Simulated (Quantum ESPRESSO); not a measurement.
# Band extrema and thermoelectric coefficients of MoSe2

Wanted: the gap, valleys, effective masses and constant-relaxation-time transport of MoSe2.

Program: Quantum ESPRESSO 7.5. Level of theory: DFT PBE, scalar-relativistic, plane waves, PseudoDojo norm-conserving pseudopotentials. Results are calculated unless marked as measured.

Experimental background.

“Raman Scattering with infrared excitation resonant with MoSe2 indirect band gap” (2022, arxiv:2208.02505) reports for MoSe2, 2H, by FTIR transmission, Tauc procedure (commercial single crystal, 300 K): band gap (indirect gap from Tauc analysis of absorbance) 1.16 ± 0.02 eV [Tauc extrapolation of absorbance; indirect phonon-assisted edge, differs from the PL …].

The database entry behind the starting cell has ideal inner coordinates that were not refined, so it need not match the best structure at ambient conditions.

## 1. The starting structure

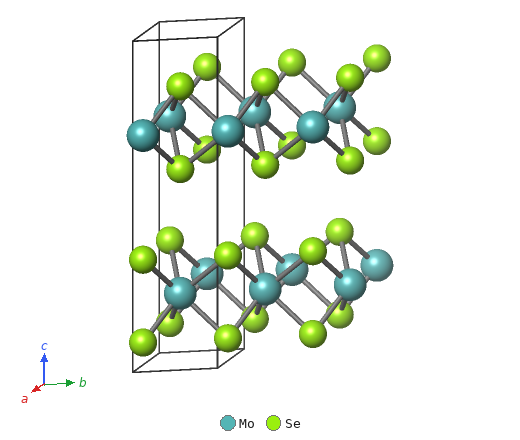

The cell as given, slightly off an axis (molybdenum teal, selenium green). 2×3×1 cells are drawn.

## 2. A first look on a coarse mesh

A coarse mesh with broad smearing shows cheaply whether there is a gap and how far the cell is from rest. The later settings follow from it.

Input file probe.in:

```
&control
   calculation = 'scf'
   prefix = 'x'
   outdir = './tmp'
   pseudo_dir = './pseudo'
   tprnfor = .true.
   tstress = .true.
   verbosity = 'high'
/
&system
   ibrav = 0
   nat = 6
   ntyp = 2
   ecutwfc = 86.0
   occupations = 'smearing'
   smearing = 'gaussian'
   degauss = 0.01
/
&electrons
   conv_thr = 1.0d-07
   mixing_beta = 0.7
   electron_maxstep = 100
/
ATOMIC_SPECIES
 Mo     95.9500  Mo.upf
 Se     78.9710  Se.upf
CELL_PARAMETERS angstrom
     3.288000000    0.000000000    0.000000000
    -1.644000000    2.847492000    0.000000000
     0.000000000    0.000000000   12.900000000
ATOMIC_POSITIONS crystal
 Mo     0.333333000   0.666667000   0.250000000
 Mo     0.666667000   0.333333000   0.750000000
 Se     0.333333000   0.666667000   0.625000000
 Se     0.666667000   0.333333000   0.125000000
 Se     0.333333000   0.666667000   0.875000000
 Se     0.666667000   0.333333000   0.375000000
K_POINTS automatic
 6 6 2 0 0 0
```

Launch:

```console
$ OMP_NUM_THREADS=1 mpirun -n 4 pw.x -nk 4 -in probe.in > probe.out
```

Log:

```text
Program PWSCF v.7.5

     This program is part of the open-source Quantum ESPRESSO suite
     for quantum simulation of materials; please cite
         "P. Giannozzi et al., J. Phys.:Condens. Matter 21 395502 (2009);
         "P. Giannozzi et al., J. Phys.:Condens. Matter 29 465901 (2017);
         "P. Giannozzi et al., J. Chem. Phys. 152 154105 (2020);
     in publications or presentations arising from this work. More details at

     Message from routine setup:
     using ibrav=0 with symmetry is DISCOURAGED, use correct ibrav instead

     G-vector sticks info
     --------------------
     sticks:   dense  smooth     PW     G-vecs:    dense   smooth      PW
     Sum         925     925    253                87911    87911   13553

     Using Slab Decomposition

     bravais-lattice index     =            0
     lattice parameter (alat)  =       6.2134  a.u.
     unit-cell volume          =     815.0432 (a.u.)^3
     number of atoms/cell      =            6
     number of atomic types    =            2
     number of electrons       =        92.00
     number of Kohn-Sham states=           55
     kinetic-energy cutoff     =      86.0000  Ry
     charge density cutoff     =     344.0000  Ry
     scf convergence threshold =      1.0E-07
     mixing beta               =       0.7000
     number of iterations used =            8  plain     mixing
     Exchange-correlation= PBE
                           (   1   4   3   4   0   0   0)

     celldm(1)=   6.213419  celldm(2)=   0.000000  celldm(3)=   0.000000
     celldm(4)=   0.000000  celldm(5)=   0.000000  celldm(6)=   0.000000

     crystal axes: (cart. coord. in units of alat)
               a(1) = (   1.000000   0.000000   0.000000 )
               a(2) = (  -0.500000   0.866026   0.000000 )
               a(3) = (   0.000000   0.000000   3.923358 )

     reciprocal axes: (cart. coord. in units 2 pi/alat)
               b(1) = (  1.000000  0.577350 -0.000000 )
               b(2) = (  0.000000  1.154700  0.000000 )
               b(3) = (  0.000000 -0.000000  0.254884 )

     PseudoPot. # 1 for Mo read from file:
     ./pseudo/Mo.upf
     Pseudo is Norm-conserving + core correction, Zval = 14.0
     Using radial grid of 1640 points,  6 beta functions with:
                l(1) =   0
                l(2) =   0
                l(3) =   1
                l(4) =   1
                l(5) =   2
                l(6) =   2

     PseudoPot. # 2 for Se read from file:
     ./pseudo/Se.upf
     Pseudo is Norm-conserving + core correction, Zval = 16.0
     Using radial grid of 1214 points,  6 beta functions with:
                l(1) =   0
                l(2) =   0
                l(3) =   1
                l(4) =   1
                l(5) =   2
                l(6) =   2

     atomic species   valence    mass     pseudopotential
     Mo               14.00    95.95000     Mo( 1.00)
     Se               16.00    78.97100     Se( 1.00)

     24 Sym. Ops., with inversion, found (12 have fractional translation)

                                    s                        frac. trans.

      isym =  1     identity

 cryst.   s( 1) = (     1          0          0      )
                  (     0          1          0      )
                  (     0          0          1      )

 cart.    s( 1) = (  1.0000000  0.0000000  0.0000000 )
                  (  0.0000000  1.0000000  0.0000000 )
                  (  0.0000000  0.0000000  1.0000000 )

      isym =  2     180 deg rotation - cart. axis [0,0,1]

 cryst.   s( 2) = (    -1          0          0      )    f =(  0.0000000 )
                  (     0         -1          0      )       (  0.0000000 )
                  (     0          0          1      )       (  0.5000000 )

 cart.    s( 2) = ( -1.0000000  0.0000000  0.0000000 )    f =(  0.0000000 )
                  (  0.0000000 -1.0000000  0.0000000 )       (  0.0000000 )
                  (  0.0000000  0.0000000  1.0000000 )       (  1.9616788 )

      isym =  3     180 deg rotation - cart. axis [0,1,0]

 cryst.   s( 3) = (    -1          0          0      )    f =(  0.0000010 )
                  (     1          1          0      )       (  0.0000000 )
                  (     0          0         -1      )       (  0.5000000 )

 cart.    s( 3) = ( -1.0000000  0.0000000  0.0000000 )    f =(  0.0000010 )
                  (  0.0000000  1.0000000  0.0000000 )       (  0.0000000 )
                  (  0.0000000  0.0000000 -1.0000000 )       (  1.9616788 )

      isym =  4     180 deg rotation - cart. axis [1,0,0]

 cryst.   s( 4) = (     1          0          0      )
                  (    -1         -1          0      )
                  (     0          0         -1      )

 cart.    s( 4) = (  1.0000000  0.0000000  0.0000000 )
                  (  0.0000000 -1.0000000  0.0000000 )
                  (  0.0000000  0.0000000 -1.0000000 )

      isym =  5      60 deg rotation - cryst. axis [0,0,1]

 cryst.   s( 5) = (     1          1          0      )    f =(  0.0000010 )
                  (    -1          0          0      )       (  0.0000000 )
                  (     0          0          1      )       (  0.5000000 )

 cart.    s( 5) = (  0.5000000 -0.8660253  0.0000000 )    f =(  0.0000010 )
                  (  0.8660255  0.5000000  0.0000000 )       (  0.0000000 )
                  (  0.0000000  0.0000000  1.0000000 )       (  1.9616788 )

      isym =  6      60 deg rotation - cryst. axis [0,0,-1]

 cryst.   s( 6) = (     0         -1          0      )    f =( -0.0000000 )
                  (     1          1          0      )       ( -0.0000010 )
                  (     0          0          1      )       (  0.5000000 )

 cart.    s( 6) = (  0.5000000  0.8660253  0.0000000 )    f =(  0.0000005 )
                  ( -0.8660255  0.5000000  0.0000000 )       ( -0.0000009 )
                  (  0.0000000  0.0000000  1.0000000 )       (  1.9616788 )

      isym =  7     120 deg rotation - cryst. axis [0,0,1]

 cryst.   s( 7) = (     0          1          0      )
                  (    -1         -1          0      )
                  (     0          0          1      )

 cart.    s( 7) = ( -0.5000000 -0.8660253  0.0000000 )
                  (  0.8660255 -0.5000000  0.0000000 )
                  (  0.0000000  0.0000000  1.0000000 )

      isym =  8     120 deg rotation - cryst. axis [0,0,-1]

 cryst.   s( 8) = (    -1         -1          0      )
                  (     1          0          0      )
                  (     0          0          1      )

 cart.    s( 8) = ( -0.5000000  0.8660253  0.0000000 )
[...]
14.8363  15.0953  15.8479  16.6581  17.0015  17.1123  17.9388

     occupation numbers
[...]
0.0000   0.0000   0.0000   0.0000   0.0000   0.0000   0.0000

          k = 0.0000-0.5774-0.1274 ( 10992 PWs)   bands (ev):

[...]
14.9781  14.9781  16.2780  16.2780  16.8819  16.8819  18.3137

     occupation numbers
[...]
0.0000   0.0000   0.0000   0.0000   0.0000   0.0000   0.0000

          k = 0.1667 0.2887 0.0000 ( 10949 PWs)   bands (ev):

[...]
occupation numbers
[...]
k = 0.1667 0.2887-0.1274 ( 10992 PWs)   bands (ev):

[...]
occupation numbers
[...]
k = 0.1667 0.4811 0.0000 ( 10977 PWs)   bands (ev):

[...]
14.8959  15.2278  15.3119  16.0845  16.4554  17.3695  18.8193

     occupation numbers
[...]
0.0000   0.0000   0.0000   0.0000   0.0000   0.0000   0.0000

          k = 0.1667 0.4811-0.1274 ( 10988 PWs)   bands (ev):

[...]
14.9582  14.9582  15.7790  15.7790  16.8362  16.8362  19.3206

     occupation numbers
[...]
0.0000   0.0000   0.0000   0.0000   0.0000   0.0000   0.0000

          k = 0.3333 0.5774 0.0000 ( 10941 PWs)   bands (ev):

[...]
14.8650  15.7759  15.7759  15.8675  17.1654  17.1654  18.4593

     occupation numbers
[...]
0.0000   0.0000   0.0000   0.0000   0.0000   0.0000   0.0000

          k = 0.3333 0.5774-0.1274 ( 11010 PWs)   bands (ev):

[...]
7.2920   7.2920   7.8845   7.8845   8.4422   8.4422   8.8656   8.8656
     9.7718   9.7718  10.5085  10.5085  12.5198  12.5198  13.9937  13.9937
    15.3121  15.3121  15.8211  15.8211  17.0777  17.0778  19.2953

     occupation numbers
     1.0000   1.0000   1.0000   1.0000   1.0000   1.0000   1.0000   1.0000
     1.0000   1.0000   1.0000   1.0000   1.0000   1.0000   1.0000   1.0000
     1.0000   1.0000   1.0000   1.0000   1.0000   1.0000   1.0000   1.0000
     1.0000   1.0000   1.0000   1.0000   1.0000   1.0000   1.0000   1.0000
     1.0000   1.0000   1.0000   1.0000   1.0000   1.0000   1.0000   1.0000
     1.0000   1.0000   1.0000   1.0000   1.0000   1.0000   0.0000   0.0000
     0.0000   0.0000   0.0000   0.0000   0.0000   0.0000   0.0000

     the Fermi energy is    13.5240 ev

!    total energy              =   -1251.28344237 Ry
     estimated scf accuracy    <       0.00000002 Ry
     smearing contrib. (-TS)   =      -0.00000001 Ry
     internal energy E=F+TS    =   -1251.28344236 Ry

     The total energy is F=E-TS. E is the sum of the following terms:
     one-electron contribution =    -648.57243081 Ry
     hartree contribution      =     355.69911811 Ry
     xc contribution           =    -235.30356799 Ry
     ewald contribution        =    -723.10656168 Ry

     convergence has been achieved in   8 iterations

     Forces acting on atoms (cartesian axes, Ry/au):

     atom    1 type  1   force =     0.00000000    0.00000000   -0.00000000
     atom    2 type  1   force =     0.00000000    0.00000000    0.00000000
     atom    3 type  2   force =     0.00000000   -0.00000000   -0.04394182
     atom    4 type  2   force =     0.00000000    0.00000000   -0.04394182
     atom    5 type  2   force =    -0.00000000   -0.00000000    0.04394182
     atom    6 type  2   force =    -0.00000000    0.00000000    0.04394182
     The non-local contrib.  to forces
     atom    1 type  1   force =     0.00000000   -0.00000000   -0.00000000
     atom    2 type  1   force =     0.00000000    0.00000000    0.00000000
     atom    3 type  2   force =     0.00000000    0.00000000    0.78862419
     atom    4 type  2   force =     0.00000000    0.00000000    0.78862419
     atom    5 type  2   force =     0.00000000   -0.00000000   -0.78862419
     atom    6 type  2   force =     0.00000000    0.00000000   -0.78862419
     The ionic contribution  to forces
     atom    1 type  1   force =     0.00004234   -0.00001994   -0.00000000
     atom    2 type  1   force =    -0.00004234    0.00001994    0.00000000
     atom    3 type  2   force =     0.00002201   -0.00001032  -36.42099712
     atom    4 type  2   force =    -0.00002201    0.00001032  -36.42099712
[...]
The local contribution  to forces
[...]
The core correction contribution to forces
[...]
The Hubbard contrib.    to forces
[...]
atom    5 type  2   force =     0.00000000    0.00000000    0.00000000
     atom    6 type  2   force =     0.00000000    0.00000000    0.00000000
     The SCF correction term to forces
     atom    1 type  1   force =    -0.00000000    0.00000000   -0.00000000
     atom    2 type  1   force =     0.00000000   -0.00000000   -0.00000000
     atom    3 type  2   force =    -0.00000000    0.00000000    0.00060367
     atom    4 type  2   force =     0.00000001   -0.00000000    0.00060367
     atom    5 type  2   force =    -0.00000000    0.00000000   -0.00060367
     atom    6 type  2   force =     0.00000001   -0.00000000   -0.00060367

     Total force =     0.087884     Total SCF correction =     0.001207

     Computing stress (Cartesian axis) and pressure

          total   stress  (Ry/bohr**3)                   (kbar)     P=       81.98
   0.00043485  -0.00000000   0.00000000           63.97       -0.00        0.00
  -0.00000000   0.00043485   0.00000000           -0.00       63.97        0.00
   0.00000000   0.00000000   0.00080218            0.00        0.00      118.00

     kinetic stress (kbar)  86258.39      0.00      0.00
                                0.00  86258.36      0.00
                                0.00      0.00  86386.11

     local   stress (kbar) -26459.89     -0.05      0.00
                               -0.05 -26459.95     -0.00
                                0.00     -0.00  20083.45

     nonloc. stress (kbar) -42453.92      0.00     -0.00
                                0.00 -42453.90     -0.00
                                0.00      0.00 -42393.79

     hartree stress (kbar)  28583.58     -0.00     -0.00
                               -0.00  28583.58      0.00
                               -0.00      0.00   7032.07

     exc-cor stress (kbar)   9627.01     -0.00      0.00
                               -0.00   9627.01     -0.00
                                0.00     -0.00   9632.19

     corecor stress (kbar) -20364.31      0.00     -0.00
                                0.00 -20364.31      0.00
                               -0.00      0.00 -20364.07

     ewald   stress (kbar) -35126.89      0.06     -0.00
                                0.06 -35126.82      0.00
                               -0.00      0.00 -60257.96

     hubbard stress (kbar)      0.00      0.00      0.00
                                0.00      0.00      0.00
                                0.00      0.00      0.00

     DFT-D   stress (kbar)      0.00      0.00      0.00
[...]
XDM     stress (kbar)      0.00      0.00      0.00
[...]
dft-nl  stress (kbar)      0.00      0.00      0.00
                                0.00      0.00      0.00
                                0.00      0.00      0.00

     TS-vdW  stress (kbar)      0.00      0.00      0.00
                                0.00      0.00      0.00
                                0.00      0.00      0.00

     MDB     stress (kbar)      0.00      0.00      0.00
                                0.00      0.00      0.00
                                0.00      0.00      0.00

     3D-RISM stress (kbar)      0.00      0.00      0.00
                                0.00      0.00      0.00
                                0.00      0.00      0.00

     Writing all to output data dir ./tmp/x.save/ :
     XML data file, charge density, pseudopotentials, collected wavefunctions

   JOB DONE.
```

Run time: 70 s. Hardware: 4 MPI ranks of Arm Neoverse N1, shared host; peak memory 0.19 GiB; 4.7 min of CPU time.

A gap read on the k-mesh alone can miss the band edges.

Numbers from this step:

```
free energy                  : -17024.5785 eV
energy per atom              : -2837.4298 eV
volume per atom              : 20.13 Å³
pressure                     : 8.198 GPa
gap on the ground-state mesh : 0.8834 eV
```

Force by atom:

```tsv
atom	x (eV/Å)	y (eV/Å)	z (eV/Å)	size
Mo1	0.00	0.00	0.00	0.00
Mo2	0.00	0.00	0.00	0.00
Se3	0.00	0.00	-1.13	1.13
Se4	0.00	0.00	-1.13	1.13
Se5	0.00	0.00	1.13	1.13
Se6	0.00	0.00	1.13	1.13
```

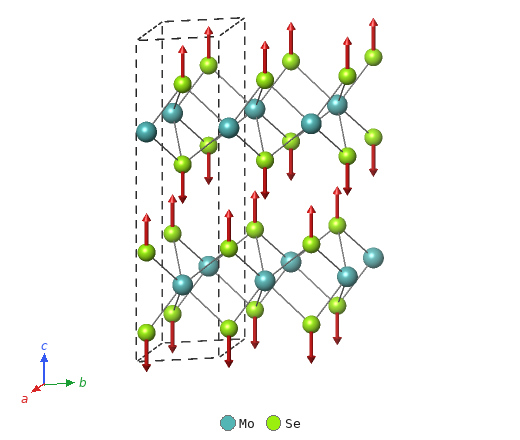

Force as arrows, the longest 1.13 eV/Å. 2×3×1 cells are drawn.

The cell starts compressed (8.2 GPa), and the mesh shows a gap of 0.88 eV.

(Part 1 of 5 ends here.)

[Launcher and loader lines and one remark on files are left out of these logs.]

[Logs are printed without paths, hosts, clocks, repeated set-up lines and the standing remarks that a program may print on its own settings, such as how far it seeks lower states.]

[Hosts, paths, dates, database ids (printed as entryN), source tags and the programs' standing remarks are cut or masked in the printed files.]
